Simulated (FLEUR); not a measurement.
# Energy of Ta3N along an even scaling of the cell

System: Ta3N (P-3m1, 4 atoms in the cell).
Method: Kohn-Sham DFT of a periodic cell, LDA, all-electron, no spin polarisation (FLEUR MaX-R8.1 (later development tree)).

The 5 runs differ only in the geometry, by an even scaling of the cell at fixed fractional positions. The structure derives from a Materials Project entry.

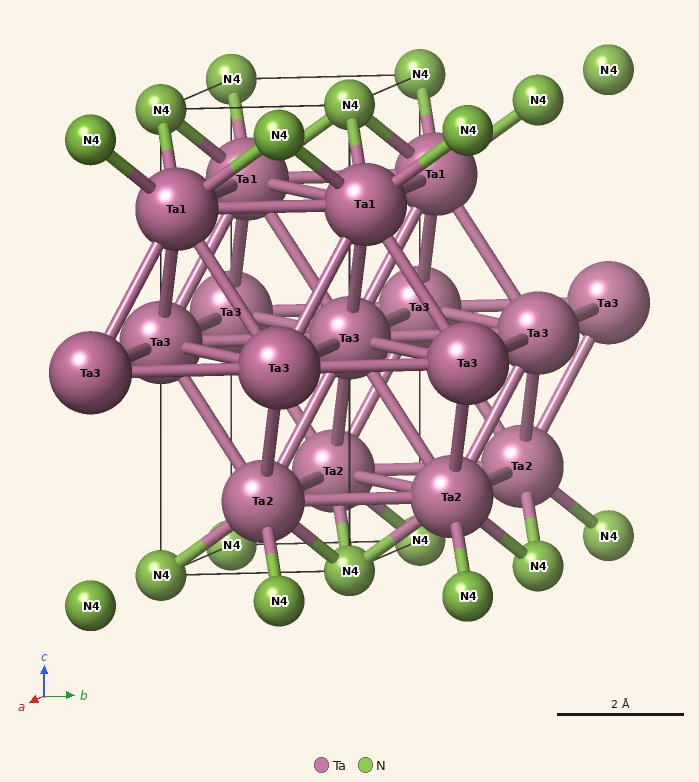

Figure 1. The structure of run 3 (ball-and-stick view of the cell of the calculation, repeated 2 × 2 × 1, seen slightly off an axis; atoms are numbered from 1 in the order of the input). An atom can appear more than once, as a periodic image.

### Input of run 3
```
<?xml version="1.0" encoding="UTF-8" standalone="no"?>
<fleurInput fleurInputVersion="0.39">
   <comment>
      Ta3N                                                                                                
   </comment>
   <calculationSetup>
      <cutoffs Kmax="5.07" Gmax="15.7" GmaxXC="15.7" numbands="0"/>
      <scfLoop itmax="60" minDistance="0.00001" maxIterBroyd="15" imix="Anderson" alpha="0.05" precondParam="0.0" spinf="2.0" sdNocoIR="T"/>
      <coreElectrons ctail="T" frcor="F" kcrel="0" coretail_lmax="0"/>
      <xcFunctional name="vwn" relativisticCorrections="F"/>
      <magnetism jspins="1"/>
      <soc l_soc="F" theta="0.0" phi="0.0" spav="F"/>
      <expertModes spex="0" secvar="F"/>
      <geometryOptimization l_f="F" forcealpha="1.0" forcemix="BFGS" epsdisp="0.00001" epsforce="0.00001"/>
      <ldaU l_linMix="F" mixParam="0.05" spinf="1.0"/>
   </calculationSetup>
   <cell>
      <bzIntegration valenceElectrons="86.0" mode="hist" fermiSmearingEnergy="0.00183747">
         <kPointListSelection listName="default-1"/>
         <!-- k-points included here -->
         <xi:include xmlns:xi="http://www.w3.org/2001/XInclude" href="kpts.xml"> </xi:include>
      </bzIntegration>
      <!-- symmetry operations included here -->
      <xi:include xmlns:xi="http://www.w3.org/2001/XInclude" href="sym.xml"> </xi:include>
      <bulkLattice scale="1.0000000000">
         <bravaisMatrix>
            <row-1>    5.7300728855734242     0.0000000000000000     0.0000000000000000</row-1>
            <row-2>   -2.8650364428811983     4.9623886844695226     0.0000000000000000</row-2>
            <row-3>    0.0000000000000000     0.0000000000000000    14.2185582539694693</row-3>
         </bravaisMatrix>
      </bulkLattice>
   </cell>
   <atomSpecies>
      <species name="Tantalum (Ta)" element="Ta" atomicNumber="73">
         <mtSphere radius="2.29" gridPoints="781" logIncrement="0.017"/>
         <atomicCutoffs lmax="9" lnonsphr="9"/>
         <electronConfig flipSpins="F">
            <coreConfig>(1s1/2) (2s1/2) (2p1/2) (2p3/2) (3s1/2) (3p1/2) (3p3/2) (4s1/2) (3d3/2) (3d5/2) (4p1/2) (4p3/2) (4d3/2) (4d5/2)</coreConfig>
            <valenceConfig>(5s1/2) (5p1/2) (5p3/2) (6s1/2) (4f5/2) (4f7/2) (5d3/2) (5d5/2)</valenceConfig>
            <stateOccupation state="(5d3/2)" spinUp="0.600000" spinDown="0.600000"/>
            <stateOccupation state="(5d5/2)" spinUp="0.900000" spinDown="0.900000"/>
         </electronConfig>
         <energyParameters s="6" p="6" d="5" f="4"/>
         <lo type="SCLO" l="0" n="5" eDeriv="0"/>
         <lo type="SCLO" l="1" n="5" eDeriv="0"/>
         <lo type="SCLO" l="2" n="5" eDeriv="2"/>
         <lo type="SCLO" l="3" n="4" eDeriv="2"/>
      </species>
      <species name="Nitrogen (N)" element="N" atomicNumber="7">
         <mtSphere radius="1.42" gridPoints="483" logIncrement="0.022"/>
         <atomicCutoffs lmax="8" lnonsphr="8"/>
         <electronConfig flipSpins="F">
            <coreConfig>(1s1/2)</coreConfig>
            <valenceConfig>(2s1/2) (2p1/2) (2p3/2)</valenceConfig>
            <stateOccupation state="(2p1/2)" spinUp="0.500000" spinDown="0.500000"/>
            <stateOccupation state="(2p3/2)" spinUp="1.000000" spinDown="1.000000"/>
         </electronConfig>
         <energyParameters s="2" p="2" d="3" f="4"/>
         <lo type="SCLO" l="0" n="2" eDeriv="2"/>
         <lo type="SCLO" l="1" n="2" eDeriv="2"/>
         <lo type="SCLO" l="2" n="3" eDeriv="2"/>
      </species>
   </atomSpecies>
   <atomGroups>
      <atomGroup species="Tantalum (Ta)">
         <relPos label="                   1">-1.000/3.000 1.000/3.000 -.1739300000</relPos>
         <relPos label="                   2">1.000/3.000 -1.000/3.000 .1739300000</relPos>
         <force calculate="T" relaxXYZ="TTT"/>
      </atomGroup>
      <atomGroup species="Tantalum (Ta)">
         <relPos label="                   3">.0000000000 .0000000000 1.000/2.000</relPos>
         <force calculate="T" relaxXYZ="TTT"/>
      </atomGroup>
      <atomGroup species="Nitrogen (N)">
         <relPos label="                   4">.0000000000 .0000000000 .0000000000</relPos>
         <force calculate="T" relaxXYZ="TTT"/>
      </atomGroup>
   </atomGroups>
   <output dos="F" band="F" slice="F">
      <checks vchk="F" cdinf="F"/>
      <bandDOS minEnergy="-.5*Htr" maxEnergy="0.5*Htr" sigma="0.015" storeEVData="T"/>
      <vacuumDOS vacdos="F" integ="F" star="F" nstars="0" locx1="0.0" locy1="0.0" locx2="0.0" locy2="0.0" nstm="0" tworkf="0.0"/>
      <unfoldingBand unfoldBand="F" supercellX="1" supercellY="1" supercellZ="1"/>
      <plotting iplot="0" polar="F">
         <plot TwoD="T" vec1="  1.0  0.0  0.0" vec2="  0.0  1.0  0.0" vec3="  0.0  0.0  1.0" zero="  0.0  0.0  0.0" file="plot"/>
      </plotting>
      <chargeDensitySlicing numkpt="0" minEigenval="0.0" maxEigenval="0.0" nnne="0" pallst="F"/>
      <specialOutput eonly="F"/>
      <moessbauerParams electricFieldGradient="T" isomerShift="T" coreHyperfine="T" valenceHyperfine="T"/>
      <magneticCircularDichroism mcd="F" energyLo="-10.0" energyUp="0.0"/>
   </output>
  <!-- We include the file relax.xml here to enable relaxations (see documentation) -->
  <xi:include xmlns:xi="http://www.w3.org/2001/XInclude" href="relax.xml"> <xi:fallback/> </xi:include>
</fleurInput>
```

Command:
```bash
inpgen -f crystal.txt -profile fastHighL; fleur_MPI
```

Run 2 has the same physical settings and fractional positions; its lattice vectors (Å) are:
```
   2.991243    0.000000    0.000000
  -1.495621    2.590492    0.000000
   0.000000    0.000000    7.422447
```

### Results, with one run withheld

| run | volume per atom (Å³) | free energy per atom, from the lowest run given (meV) |
| --- | --- | --- |
| 1 | 14.079 | 0.00 |
| 2 | 14.379 | ? |
| 3 | 14.978 | 33.72 |
| 4 | 15.577 | 98.99 |
| 5 | 15.877 | 141.92 |

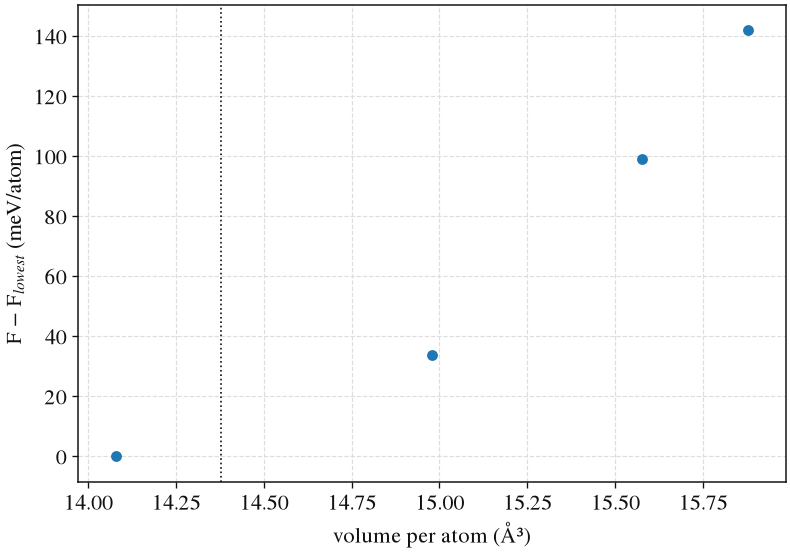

Figure 2. Free energy per atom of the runs given; the dotted line marks run 2.

What should run 2 give?

A quadratic polynomial in V^(−2/3) (the Birch–Murnaghan form), fitted to the 4 runs given, misses them by at most 0.06 meV per atom. With x = V^(−2/3) − 0.16368 Å⁻², it reads F = 44.676 − 13047 x + 9.3759e+05 x² (meV per atom). At run 2 it gives 1.46 meV per atom, and the run itself gives 1.41. The fit has its minimum at 14.187 Å³ per atom, where V d²F/dV² gives 274 GPa. Cell shape and fractional positions are held, so this is the stiffness under even scaling; the relaxed bulk modulus wasn't computed.

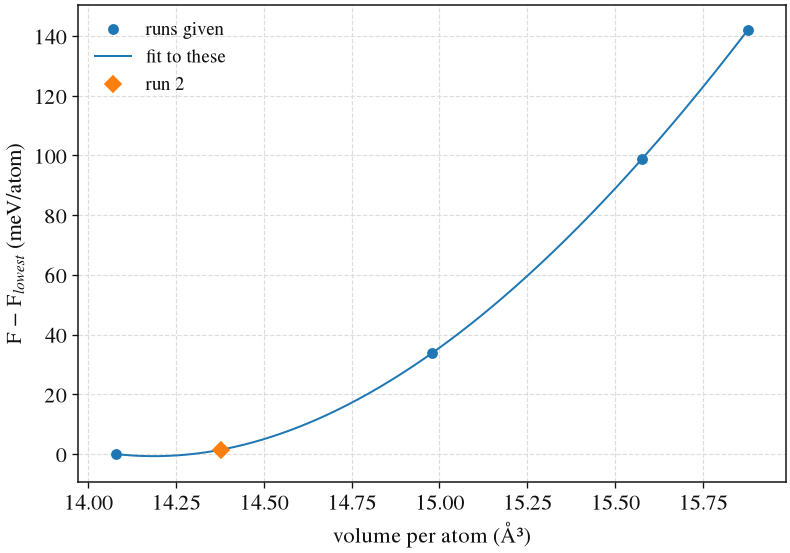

Figure 3. The fit and the withheld run.

### Output (run 2)
```
Welcome to FLEUR        (www.flapw.de)
      MaX-Release 8.1          (www.max-centre.eu)

 ========== k-point set info ==========
 Selected k-point list: default-1
 k-point list type: mesh
 10 x 10 x 4
 Number of k points: 50

 ------------Calculation Setup---------------------------
 Number of MPI-tasks      :            1
 Number of PE/node        :            1
 Number of OMP-threads    :            1
 Most efficient MPI parallelization for:
           1           2           5          10          25          50
 Additional eigenvalue parallelization possible
 Number of basis functions:          982
 Approximate size of matrices (H+S) per k-point:         0.014 GB
 --------------------------------------------------------

 Iteration:     1   Distance:      20.41508303 me/bohr^3

 Iteration:     2   Distance:      16.73290068 me/bohr^3

 Iteration:     3   Distance:       9.72568111 me/bohr^3

 Iteration:     4   Distance:       7.03212097 me/bohr^3

 Iteration:     5   Distance:       4.78719802 me/bohr^3

 Iteration:     6   Distance:       1.85526376 me/bohr^3

 Iteration:     7   Distance:       1.11758286 me/bohr^3

 Iteration:     8   Distance:       0.73765751 me/bohr^3

 Iteration:     9   Distance:       0.20278290 me/bohr^3

 Iteration:    10   Distance:       0.14249297 me/bohr^3

 Iteration:    11   Distance:       0.03498896 me/bohr^3

 Iteration:    12   Distance:       0.03545929 me/bohr^3

 Iteration:    13   Distance:       0.00925130 me/bohr^3

 Iteration:    14   Distance:       0.00420832 me/bohr^3

 Iteration:    15   Distance:       0.00328582 me/bohr^3

 Iteration:    16   Distance:       0.00257279 me/bohr^3

 Iteration:    17   Distance:       0.00209394 me/bohr^3

 Iteration:    18   Distance:       0.00077536 me/bohr^3

 Iteration:    19   Distance:       0.00019254 me/bohr^3

 Iteration:    20   Distance:       0.00005562 me/bohr^3

 Iteration:    21   Distance:       0.00004767 me/bohr^3

 Iteration:    22   Distance:       0.00001545 me/bohr^3

 Iteration:    23   Distance:       0.00000432 me/bohr^3

 ********************************************************************
 Run finished successfully
 Stop message:
   all done
 ********************************************************************
```

Notes: Spin–orbit coupling is left out, which matters for Ta.

Timing: 5 timed runs behind this (LDA equation of state; inputs of 4 atoms) took 5.4 to 7.2 min of wall time each (median 6 min), on one thread of Intel Xeon Platinum 8375C (Ice Lake). The hosts were shared, so the times are rough.
